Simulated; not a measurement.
# O_i (void) in SiC (F-43m), charge 0

One charge state (0) of a interstitial in SiC (F-43m), run in a cell of 54 host atoms with 1 O put in.

Program: an electronic-structure code. Level of theory: plane-wave PAW DFT, r2SCAN; relaxation and single points of a defect supercell. Results are calculated unless marked as measured.

## (1) The structure

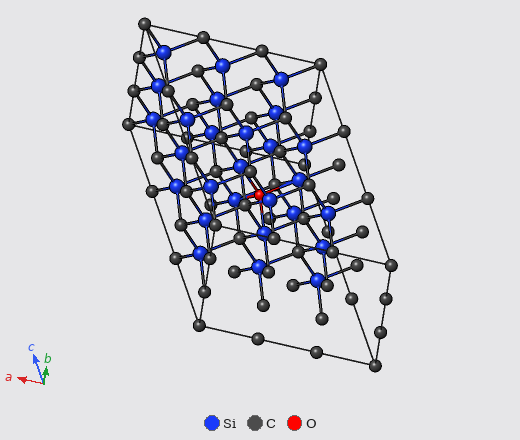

The starting structure, seen from a free direction (silicon blue, carbon dark grey, oxygen red). Bonds to atoms that aren't drawn are left out. Some periodic images of atoms are drawn too.

The cell holds 55 atoms: 27 Si, 27 C and 1 O. Cell: a = 9.242 Å, b = 9.242 Å, c = 9.242 Å, α = 60.0°, β = 60.0°, γ = 60.0°. It derives from SiC (space group F-43m). Nearest the centre at fractional (0.250, 0.250, 0.917): O55 at 0.00 Å, Si25 at 1.89 Å, Si7 at 1.89 Å, Si19 at 1.89 Å, Si29 at 1.89 Å, C20 at 2.18 Å, C8 at 2.18 Å, C2 at 2.18 Å.

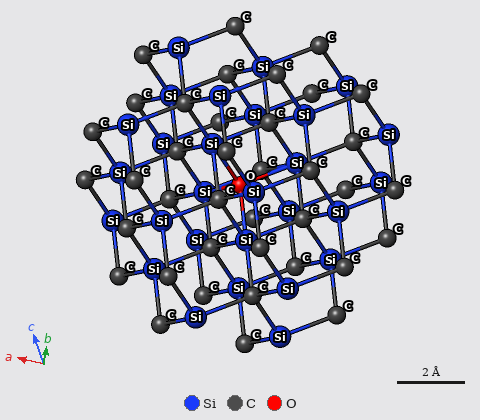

The atoms within 5 Å of the centre.

As a file:

```xyz
55
Lattice="0.0000 6.5349 6.5349 6.5349 0.0000 6.5349 6.5349 6.5349 0.0000" Properties=species:S:1:pos:R:3 pbc="T T T"
Si    0.0000    0.0000    0.0000
C     1.0891    1.0891    1.0891
Si    2.1783    2.1783    0.0000
C     3.2674    3.2674    1.0891
Si    4.3566    4.3566    0.0000
C     5.4457    5.4457    1.0891
Si    2.1783    0.0000    2.1783
C     3.2674    1.0891    3.2674
Si    4.3566    2.1783    2.1783
C     5.4457    3.2674    3.2674
Si    6.5349    4.3566    2.1783
C     7.6240    5.4457    3.2674
Si    4.3566    0.0000    4.3566
C     5.4457    1.0891    5.4457
Si    6.5349    2.1783    4.3566
C     7.6240    3.2674    5.4457
Si    8.7132    4.3566    4.3566
C     9.8023    5.4457    5.4457
Si    0.0000    2.1783    2.1783
C     1.0891    3.2674    3.2674
Si    2.1783    4.3566    2.1783
C     3.2674    5.4457    3.2674
Si    4.3566    6.5349    2.1783
C     5.4457    7.6240    3.2674
Si    2.1783    2.1783    4.3566
C     3.2674    3.2674    5.4457
Si    4.3566    4.3566    4.3566
C     5.4457    5.4457    5.4457
Si    6.5349    6.5349    4.3566
C     7.6240    7.6240    5.4457
Si    4.3566    2.1783    6.5349
C     5.4457    3.2674    7.6240
Si    6.5349    4.3566    6.5349
C     7.6240    5.4457    7.6240
Si    8.7132    6.5349    6.5349
C     9.8023    7.6240    7.6240
Si    0.0000    4.3566    4.3566
C     1.0891    5.4457    5.4457
Si    2.1783    6.5349    4.3566
C     3.2674    7.6240    5.4457
Si    4.3566    8.7132    4.3566
C     5.4457    9.8023    5.4457
Si    2.1783    4.3566    6.5349
C     3.2674    5.4457    7.6240
Si    4.3566    6.5349    6.5349
C     5.4457    7.6240    7.6240
Si    6.5349    8.7132    6.5349
C     7.6240    9.8023    7.6240
Si    4.3566    4.3566    8.7132
C     5.4457    5.4457    9.8023
Si    6.5349    6.5349    8.7132
C     7.6240    7.6240    9.8023
Si    8.7132    8.7132    8.7132
C     9.8023    9.8023    9.8023
O     7.6240    7.6240    3.2674
```

The host's dielectric constants go in as inputs: 7.06 for the electrons alone, 10.43 with the ions, computed on the host (DFPT, PBEsol, on the r2SCAN cell), and a cell off the functional's own equilibrium shifts the ionic part.

The cell's shortest repeat is 9.2 Å.

The run is spin-polarised, with the moment locked to 2 μB.

## (2) Relaxation, r2SCAN

Each atom starts 0.05 Å or so off its site in a random direction: a symmetric start keeps its symmetry, and would miss off-centre moves and Jahn–Teller distortions. Forces are taken on a 2×2×2 shifted mesh. The moment is locked at 2 μB to get this spin state; other moments, where tried, are runs of their own.

q0_M2.relax/input.yaml

```yaml
crystal:
  lattice:
    - [0.0, 2.17829624, 2.17829624]
    - [2.17829624, 0.0, 2.17829624]
    - [2.17829624, 2.17829624, 0.0]
  atoms:
    - { symbol: Si, position: [0.0, 0.0, 0.0] }
    - { symbol: C, position: [0.25, 0.25, 0.25] }
  supercell: [3, 3, 3]
  defects: [{ interstitial: { symbol: O, position: [0.25, 0.25, 0.916667] } }]
basis:
  ecutwfc: 500
  xc_grid: 2
hamiltonian:
  xc: r2scan
  pseudopotentials: { kind: paw, paw: { folder: soft_1 } }
kpoints:
  mp_grid: { grid: [2, 2, 2], shift: [0.5, 0.5, 0.5] }
magnetization:
  spin_polarized: true
  initial_magnetization: 2
  spin_locking: { lock_magnetization: hard }
scf:
  occupations: { method: fixed }
  max_iter: 60
output:
  forces: true
  charged_corrections: { epsilon: 7.06, static_epsilon: 10.43 }
relax:
  f_tol: 0.02
  max_steps: 80
  random_displacement: { amplitude: 0.05, seed: 4877 }
checkpoint:
  write: "../q0_M2.relax.run"
  compress: false
  write_wavefunctions: true
  write_every: 100000
```

Run with:

```
$ dft run input.yaml --threads 4 --pin off --max-ram 7536MiB --backend cpu --events-out ev --progress --plain --runs-dir out
```

Numbers of over 12 decimals in the logs are rounded to 6 here.

The program printed:

```text
[... repeated set-up lines and file paths are left out, and long positions are rounded to six places ...]
Warning: This run holds its total moment fixed (magnetization.spin_locking.lock_magnetization: hard) and mixes its density by anderson or broyden (scf.mixing.algorithm, typed or taken by auto). [...]
Engine: dft, aarch64-unknown-linux-gnu
Pseudopotentials: kind: paw
Pseudopotential: Si, paw, valence charge 4, recommended cutoff 500 eV (meta_gga), soft_1/Si.paw
Pseudopotential: C, paw, valence charge 4, recommended cutoff 500 eV (meta_gga), soft_1/C.paw
Pseudopotential: O, paw, valence charge 6, recommended cutoff 500 eV (meta_gga), soft_1/O.paw
Functional definition: r2SCAN
  parameter k0 = 0.174
  parameter k1 = 0.065
  parameter a1 = 4.9479
  exchange = r2scan_x(k0 = k0, k1 = k1, a1 = a1)
  correlation = r2scan_c
Crystal: 55 atoms, lattice volume = 558.142 Å³
Basis set: ecut = 500 eV, 14163 PW (Γ), exchange–correlation on 144×144×144 points (8 copies of the dense FFT grid, shifted against one another)
Bands: 167, of which v1, the nominal top of the filled ones, is band 111 counted from 1 (110 counted from 0)
Symmetry: 1 space group operations
k-points: 4 of 8 (time reversal used)
Non-local potential: Si, projectors of the file, l = 0: 2, l = 1: 2, l = 2: 1
Non-local potential: C, projectors of the file, l = 0: 2, l = 1: 2, l = 2: 1
Non-local potential: O, projectors of the file, l = 0: 2, l = 1: 2, l = 2: 1
PAW form: soft (Blöchl's): semilocal exchange-correlation on the pseudo side does not see the compensation charge
PAW frozen core: Si, regenerated for the run's functional (the file was generated under x = pbe(κ = 0.804, μ = 0.219515), c = pbe(β = 0.066725))
PAW frozen core: C, regenerated for the run's functional (the file was generated under x = pbe(κ = 0.804, μ = 0.219515), c = pbe(β = 0.066725))
PAW frozen core: O, regenerated for the run's functional (the file was generated under x = pbe(κ = 0.804, μ = 0.219515), c = pbe(β = 0.066725))
PAW one-centre angular grid: Si, 302 points (default); XC on 160 Gauss nodes
PAW one-centre angular grid: C, 302 points (default); XC on 219 of its mesh's 2255 points in the sphere
PAW one-centre angular grid: O, 302 points (default); XC on 160 Gauss nodes
Initial density: superposition of atomic densities (chi_scale 0.1, normalization cell, long waves kept (reshape's long-wave potential 0.46 eV rms))
Starting moments: Σ|m| = 2 μB on 55 of 55 sites
Initial wavefunctions: pseudopotential atomic-orbital guess
Functional: x = r2scan, c = r2scan; τ floored in thin density (d = 2e-4 eV/Å³)
SCF iter   1: F=—  HF=-24664.821154 eV  |F-HF|=—  |Δ(HF+E_count)|=         —  Δρ=8.03e-2 (↑7.32e-2 ↓8.03e-2)  dr2=1.67e2  dr2_τ=3.96e0  dr2_m=8.46e-1  M=2.000 μB ∫|m|=2.001 μB  β_m=1.20  ethr=3.10e-3  ⟨swp⟩=5.0  Hψ=4682  notcnv=0  defer=416
preconditioner: auto → Resta (q_TF=auto, 2.340 Å⁻¹)  ε∞=3.9  [insulator: Δε(μ)=0.024 eV  Ē_g=13.662 eV  n_scr=112 (ndim 8)  ℏωp=23.4 eV  f_vac=0.000  ε∞_Penn≈3.9]
spin=Collinear: Resta preconditioning applied to the charge; magnetization (m = ρ↑ − ρ↓) channel mixes plain (no charge-response kernel on spin).
SCF iter   2: F=—  HF=-24632.966667 eV  |F-HF|=—  |Δ(HF+E_count)|=    3.19e1  Δρ=4.39e-2 (↑4.39e-2 ↓4.23e-2)  dr2=5.01e1  dr2_τ=2.61e-1  dr2_m=5.14e-2  M=2.000 μB ∫|m|=2.103 μB  β_m=1.20  ethr=3.10e-3  ⟨swp⟩=4.4  Hψ=2437  notcnv=0  defer=426  κ⁻¹=1.0e0(r=1)
SCF iter   3: F=—  HF=-24623.991968 eV  |F-HF|=—  |Δ(HF+E_count)|=    8.97e0  Δρ=1.97e-2 (↑1.85e-2 ↓1.97e-2)  dr2=6.38e0  dr2_τ=3.52e-2  dr2_m=2.88e-2  M=2.000 μB ∫|m|=2.287 μB  β_m=1.20  ethr=3.10e-3  ⟨swp⟩=3.0  Hψ=2340  notcnv=0  defer=428  κ⁻¹=8.2e-2(r=2)
SCF iter   4: F=—  HF=-24624.318569 eV  |F-HF|=—  |Δ(HF+E_count)|=   3.27e-1  Δρ=1.08e-2 (↑1.08e-2 ↓1.05e-2)  dr2=1.47e0  dr2_τ=1.05e-2  dr2_m=5.76e-3  M=2.000 μB ∫|m|=2.232 μB  β_m=1.20  ethr=2.88e-3  ⟨swp⟩=2.5  Hψ=2248  notcnv=0  defer=428  κ⁻¹=1.0e-2(r=3)
SCF iter   5: F=—  HF=-24624.534535 eV  |F-HF|=—  |Δ(HF+E_count)|=   2.16e-1  Δρ=5.79e-3 (↑5.79e-3 ↓5.78e-3)  dr2=4.34e-1  dr2_τ=3.01e-3  dr2_m=4.27e-4  M=2.000 μB ∫|m|=2.209 μB  β_m=1.20  ethr=6.64e-4  ⟨swp⟩=2.0  Hψ=960  notcnv=0  defer=432  κ⁻¹=1.9e-3(r=4)
SCF iter   6: F=—  HF=-24624.603319 eV  |F-HF|=—  |Δ(HF+E_count)|=   6.88e-2  Δρ=1.11e-3 (↑9.62e-4 ↓1.11e-3)  dr2=1.86e-2  dr2_τ=3.07e-4  dr2_m=8.42e-4  M=2.000 μB ∫|m|=2.201 μB  β_m=1.20  ethr=1.96e-4  ⟨swp⟩=3.0  Hψ=1848  notcnv=0  defer=432  κ⁻¹=2.3e-4(r=5)
SCF iter   7: F=—  HF=-24624.607231 eV  |F-HF|=—  |Δ(HF+E_count)|=   3.91e-3  Δρ=6.31e-4 (↑6.03e-4 ↓6.31e-4)  dr2=6.16e-3  dr2_τ=4.82e-5  dr2_m=5.07e-5  M=2.000 μB ∫|m|=2.202 μB  β_m=1.20  ethr=8.40e-6  ⟨swp⟩=2.1  Hψ=1909  notcnv=0  defer=432  κ⁻¹=3.4e-5(r=6)
SCF iter   8: F=—  HF=-24624.608037 eV  |F-HF|=—  |Δ(HF+E_count)|=   8.07e-4  Δρ=3.17e-4 (↑3.11e-4 ↓3.17e-4)  dr2=1.13e-3  dr2_τ=1.55e-5  dr2_m=4.05e-5  M=2.000 μB ∫|m|=2.205 μB  β_m=1.20  ethr=2.78e-6  ⟨swp⟩=2.0  Hψ=2188  notcnv=0  defer=432  κ⁻¹=8.7e-6(r=7)
SCF iter   9: F=—  HF=-24624.608485 eV  |F-HF|=—  |Δ(HF+E_count)|=   4.48e-4  Δρ=1.98e-4 (↑1.77e-4 ↓1.98e-4)  dr2=4.87e-4  dr2_τ=4.17e-6  dr2_m=1.56e-5  M=2.000 μB ∫|m|=2.204 μB  β_m=1.20  ethr=5.10e-7  ⟨swp⟩=2.0  Hψ=1840  notcnv=0  defer=432  κ⁻¹=2.0e-6(r=8)
SCF iter  10: F=—  HF=-24624.608598 eV  |F-HF|=—  |Δ(HF+E_count)|=   1.13e-4  Δρ=1.15e-4 (↑1.10e-4 ↓1.15e-4)  dr2=1.70e-4  dr2_τ=1.42e-6  dr2_m=1.28e-6  M=2.000 μB ∫|m|=2.203 μB  β_m=1.20  ethr=2.19e-7  ⟨swp⟩=2.0  Hψ=1832  notcnv=0  defer=432  κ⁻¹=1.9e-6(r=8)
SCF iter  11: F=—  HF=-24624.608668 eV  |F-HF|=—  |Δ(HF+E_count)|=   6.99e-5  Δρ=3.64e-5 (↑3.64e-5 ↓3.31e-5)  dr2=1.53e-5  dr2_τ=2.76e-7  dr2_m=1.31e-6  M=2.000 μB ∫|m|=2.204 μB  β_m=1.20  ethr=7.64e-8  ⟨swp⟩=2.0  Hψ=1832  notcnv=0  defer=432  κ⁻¹=1.2e-5(r=8)
SCF iter  12: F=—  HF=-24624.608676 eV  |F-HF|=—  |Δ(HF+E_count)|=   8.81e-6  Δρ=1.85e-5 (↑1.59e-5 ↓1.85e-5)  dr2=5.25e-6  dr2_τ=4.42e-8  dr2_m=2.14e-7  M=2.000 μB ∫|m|=2.203 μB  β_m=1.20  ethr=4.50e-9  ⟨swp⟩=4.0  Hψ=3767  notcnv=0  κ⁻¹=3.7e-6(r=8)
SCF iter  13: F=-24624.608677 eV  HF=-24624.608677 eV  |F-HF|=9.54e-8  |Δ(HF+E_count)|=   3.91e-7  Δρ=8.63e-6 (↑8.63e-6 ↓8.33e-6)  dr2=1.23e-6  dr2_τ=1.26e-8  dr2_m=2.39e-8  M=2.000 μB ∫|m|=2.203 μB  ethr=2.36e-9  ⟨swp⟩=3.5  Hψ=3152  notcnv=0
SCF 1 converged in 13 iterations: F = -24624.608677 eV  dr2 = 1.23e-6
  greatest PAW one-centre occupation: 0.904 electrons in one spin orbital (limit 2), on the O atom at site 54 (counted from 0), in its partial waves of l = 0
[...]
relax step   6: F+E_penalty+E_count = -24627.57892043 eV  Δ(F+E_penalty+E_count) = -1.680e-3 eV  max|allowed force component| = 2.651e-2 eV/Å  Δτ_max = 0.0055 Å  (8 SCF iters, accepted)
relax step   7: F+E_penalty+E_count = -24627.57938939 eV  Δ(F+E_penalty+E_count) = -4.690e-4 eV  max|allowed force component| = 2.126e-2 eV/Å  Δτ_max = 0.0039 Å  (8 SCF iters, accepted)
SCF iter   1: F=—  HF=-24627.579657 eV  |F-HF|=—  |Δ(HF+E_count)|=         —  Δρ=4.35e-4 (↑2.11e-4 ↓4.35e-4)  dr2=1.86e-3  dr2_τ=4.14e-4  dr2_m=2.34e-4  M=2.000 μB ∫|m|=2.202 μB  β_m=1.20  ethr=7.07e-6  ⟨swp⟩=5.0  Hψ=2664  notcnv=0  defer=432
SCF iter   2: F=—  HF=-24627.579993 eV  |F-HF|=—  |Δ(HF+E_count)|=   3.36e-4  Δρ=2.57e-4 (↑1.83e-4 ↓2.57e-4)  dr2=1.09e-3  dr2_τ=3.19e-6  dr2_m=1.44e-5  M=2.000 μB ∫|m|=2.202 μB  β_m=1.20  ethr=8.40e-7  ⟨swp⟩=2.0  Hψ=2295  notcnv=0  defer=432  κ⁻¹=1.0e0(r=1)
SCF iter   3: F=—  HF=-24627.579890 eV  |F-HF|=—  |Δ(HF+E_count)|=   1.02e-4  Δρ=1.35e-4 (↑1.35e-4 ↓1.15e-4)  dr2=2.39e-4  dr2_τ=1.87e-6  dr2_m=1.36e-6  M=2.000 μB ∫|m|=2.202 μB  β_m=1.20  ethr=4.89e-7  ⟨swp⟩=2.0  Hψ=1716  notcnv=0  defer=427  κ⁻¹=3.1e-1(r=2)
SCF iter   4: F=—  HF=-24627.579921 eV  |F-HF|=—  |Δ(HF+E_count)|=   3.04e-5  Δρ=6.45e-5 (↑6.45e-5 ↓5.96e-5)  dr2=5.25e-5  dr2_τ=3.58e-7  dr2_m=9.84e-7  M=2.000 μB ∫|m|=2.202 μB  β_m=1.20  ethr=1.08e-7  ⟨swp⟩=2.0  Hψ=1718  notcnv=0  defer=395  κ⁻¹=1.9e-2(r=3)
SCF iter   5: F=—  HF=-24627.579683 eV  |F-HF|=—  |Δ(HF+E_count)|=   2.38e-4  Δρ=3.39e-5 (↑2.57e-5 ↓3.39e-5)  dr2=1.14e-5  dr2_τ=1.05e-7  dr2_m=5.34e-7  M=2.000 μB ∫|m|=2.202 μB  β_m=1.20  ethr=2.36e-8  ⟨swp⟩=2.0  Hψ=1829  notcnv=0  defer=392  κ⁻¹=4.8e-3(r=4)
SCF iter   6: F=—  HF=-24627.579687 eV  |F-HF|=—  |Δ(HF+E_count)|=   4.09e-6  Δρ=1.04e-5 (↑8.11e-6 ↓1.04e-5)  dr2=1.09e-6  dr2_τ=1.17e-8  dr2_m=4.42e-8  M=2.000 μB ∫|m|=2.202 μB  β_m=1.20  ethr=5.16e-9  ⟨swp⟩=2.0  Hψ=1832  notcnv=0  defer=392  κ⁻¹=6.3e-4(r=5)
SCF iter   7: F=—  HF=-24627.579687 eV  |F-HF|=—  |Δ(HF+E_count)|=   4.07e-7  Δρ=6.19e-6 (↑5.65e-6 ↓6.19e-6)  dr2=4.82e-7  dr2_τ=2.81e-9  dr2_m=6.25e-9  M=2.000 μB ∫|m|=2.202 μB  β_m=1.20  ethr=4.91e-10  ⟨swp⟩=2.0  Hψ=1829  notcnv=0  defer=392  κ⁻¹=1.4e-4(r=6)
SCF iter   8: F=—  HF=-24627.579687 eV  |F-HF|=—  |Δ(HF+E_count)|=   1.79e-7  Δρ=1.64e-6 (↑1.64e-6 ↓1.54e-6)  dr2=3.42e-8  dr2_τ=4.40e-10  dr2_m=1.61e-9  M=2.000 μB ∫|m|=2.202 μB  β_m=1.20  ethr=4.50e-11  ⟨swp⟩=3.0  Hψ=4308  notcnv=0  κ⁻¹=2.3e-5(r=7)
SCF iter   9: F=-24627.579687 eV  HF=-24627.579687 eV  |F-HF|=3.70e-9  |Δ(HF+E_count)|=   1.79e-8  Δρ=9.69e-7 (↑7.74e-7 ↓9.69e-7)  dr2=1.09e-8  dr2_τ=1.05e-10  dr2_m=4.02e-10  M=2.000 μB ∫|m|=2.202 μB  ethr=1.54e-11  ⟨swp⟩=3.4  Hψ=3077  notcnv=0
SCF 8 converged in 9 iterations: F = -24627.579687 eV  dr2 = 1.09e-8
relax step   8: F+E_penalty+E_count = -24627.57968741 eV  Δ(F+E_penalty+E_count) = -2.980e-4 eV  max|allowed force component| = 1.343e-2 eV/Å  Δτ_max = 0.0055 Å  (9 SCF iters, accepted)
NSCF: frozen V_eff on 4 k-points
the band table was solved once a step of the walk had ended and its energy, with any forces and stress, was formed, with the checks that follow a solve (7857 applications of the Hamiltonian). They found nothing against the state; [...]
iter 1 solved again at ethr=4.90e-12 eV; its pass at ethr=3.10e-3 eV (dr2=1.09e-8 eV) is discarded
SCF iter   1: F=—  HF=-24627.579687 eV  |F-HF|=—  |Δ(HF+E_count)|=         —  Δρ=9.68e-7 (↑7.74e-7 ↓9.68e-7)  dr2=1.09e-8  dr2_τ=1.05e-10  dr2_m=4.00e-10  M=2.000 μB ∫|m|=2.202 μB  β_m=1.20  ethr=4.90e-12  ⟨swp⟩=1.0  Hψ=3736  notcnv=0
SCF iter   2: F=-24627.579687 eV  HF=-24627.579687 eV  |F-HF|=2.60e-9  |Δ(HF+E_count)|=   2.92e-9  Δρ=6.75e-7 (↑6.05e-7 ↓6.75e-7)  dr2=5.80e-9  dr2_τ=3.54e-11  dr2_m=3.91e-11  M=2.000 μB ∫|m|=2.202 μB  ethr=4.89e-12  ⟨swp⟩=2.8  Hψ=2691  notcnv=0
SCF 9 converged in 2 iterations: F = -24627.579687 eV  dr2 = 5.80e-9
NSCF: frozen V_eff on 4 k-points
the band table was solved once a step of the walk had ended and its energy, with any forces and stress, was formed, with the checks that follow a solve (4935 applications of the Hamiltonian). They found nothing against the state; [...]
SCF converged after 2 iterations
Stability not checked: this state was not tested for a lower state beside it, because the mixer in use, unlike msr1, does not test its closes by its own steps (another_mixer; see scf.mixing.algorithm and scf.lower_state_search)
Magnetization: 2.0000 μB (112.0000 up, 110.0000 down)
Absolute magnetization: 2.2041 μB (∫|ρ↑−ρ↓|, with the PAW one-centre terms)
Spin contamination: 0.0070 ħ² per cell (⟨S²⟩ above its minimum at these occupations)
Per-site moments (μB) at R_I (Å): [(0.00353149, 0.760850), (0.107847, 0.760140), (0.00374519, 0.760140), [... 52 left out ...]
Free energy (F): -24627.579687 eV
Harris-Foulkes:  -24627.579687 eV  (|F-HF|=2.60e-9)
Internal energy: -24627.579687 eV  (E = F + TS)
E sigma→0 (E₀):  -24627.579687 eV
Fermi energy:    9.445833 (↑ 9.445833, ↓ 9.335286) eV
--- Per-component energies (eV) ---
  E_band       = 708.605409
  E_kinetic    = 3798.660445
  E_local      = -3072.813716  (includes V_loc(G=0)·N_el)
  E_nonlocal   = 1242.482697
  E_hartree    = 1086.884539
  E_xc         = -2813.546209
  E_vxc        = -3289.002453  (∫ρ·V_xc dr)
  E_paw        = -16903.711474  (= ΣΔE_a)
  E_vpaw       = -299.516765  (= ΣTr[D̂ρ^β])
  E_aug_tail   = 0.000672  (compensation charges beyond the density's cutoff)
  E_vtau       = 155.025393  (kinetic-family band-sum trace: ∫τ·v_τ [+ j·A + Jᵃ·Aᵃ] dr)
  E_ewald      = -7962.772110
  E_core_change = -2.764530  (= ΣΔE_core)
  E_smearing   = -0.000000  (= −TS)
  E_closure    = 0.000000  (closes the sum)
  Σ components = -24627.579687   (vs F -24627.579687, Δ=0.00e0)
--- Forces (eV/Å), atoms counted from 1 ---
  atom   1  Si    -0.00237353    -0.00279336    -0.00286048
  atom   2  C     -0.00603667     0.00748212     0.00439031
  [... 4 atoms left out ...]
  atom   7  Si     0.00233010     0.00150244     0.00644183
  atom   8  C      0.00351451    -0.00537589    -0.00717159
  [... 10 atoms left out ...]
  atom  19  Si     0.00288042     0.00468834     0.00136381
  atom  20  C     -0.00266666    -0.00195644    -0.00400884
  [... 3 atoms left out ...]
  atom  24  C      0.00515696     0.00799807    -0.00285772
  atom  25  Si    -0.00530814     0.01062668    -0.00172986
  [... 3 atoms left out ...]
  atom  29  Si     0.00838608    -0.00294869    -0.00066912
  atom  30  C     -0.00707617    -0.00514806    -0.00470809
  [... 24 atoms left out ...]
  atom  55  O      0.01118631    -0.01347703     0.00154588
  max |Σ_I F_I| component: 3.43e-3 eV/Å
--- Band table (eV; the first three rows and the last of 8) ---
  k-point 0 ↑: bands = ["-13.0975", "-6.4839", "-5.4521", "-4.8777", [... 159 left out ...] "18.4066", "18.4294", "18.7120", "18.7142"]
  k-point 1 ↑: bands = ["-13.0974", "-6.1709", "-5.7866", "-5.4368", [... 159 left out ...] "18.1988", "18.3363", "18.3677", "18.4890"]
  [... further k-points left out ...]
--- Relaxed structure (8 steps of the walk, 8 accepted, 0 SCFs on fresh bases) ---
  F+E_penalty+E_count = -24627.57968741 eV   max|allowed force component| = 1.343e-2 eV/Å
  atoms:
    - { symbol: Si, position: [-0.001600, -0.001915, 0.000357] }
    - { symbol: C, position: [0.074287, 0.074451, 0.092285] }
    [... 4 atoms left out ...]
    - { symbol: Si, position: [0.004183, 0.331566, -0.000781] }
    - { symbol: C, position: [0.074235, 0.424528, 0.091315] }
    [... 10 atoms left out ...]
    - { symbol: Si, position: [0.332057, 0.003883, -0.002098] }
    - { symbol: C, position: [0.424300, 0.074474, 0.090721] }
    [... 3 atoms left out ...]
    - { symbol: C, position: [0.426263, 0.073967, 0.740425] }
    - { symbol: Si, position: [0.331082, 0.331958, -0.002017] }
    [... 3 atoms left out ...]
    - { symbol: Si, position: [0.332869, 0.331036, 0.670636] }
    - { symbol: C, position: [0.424668, 0.424315, 0.740890] }
    [... 24 atoms left out ...]
    - { symbol: O, position: [0.249253, 0.247850, 0.915283] }
```

Run time: 8.7 min. Hardware: 4 threads of Arm Neoverse V1, shared host; peak memory 3.3 GiB; 34 min of CPU time.

[end of part 1 of 2]

[Logs are printed without paths, hosts, clocks, repeated set-up lines and the standing remarks that a program may print on its own settings, such as how far it seeks lower states.]

[Hosts, paths, dates, database ids (printed as entryN), source tags and the programs' standing remarks are cut or masked in the printed files.]

[A defect's name tells the site on which it was built; relaxed atoms can leave that site.]

[For some hosts the program warned that the k-mesh of the response run may be too coarse for force constants and the static dielectric constant; such warnings are not shown here.]
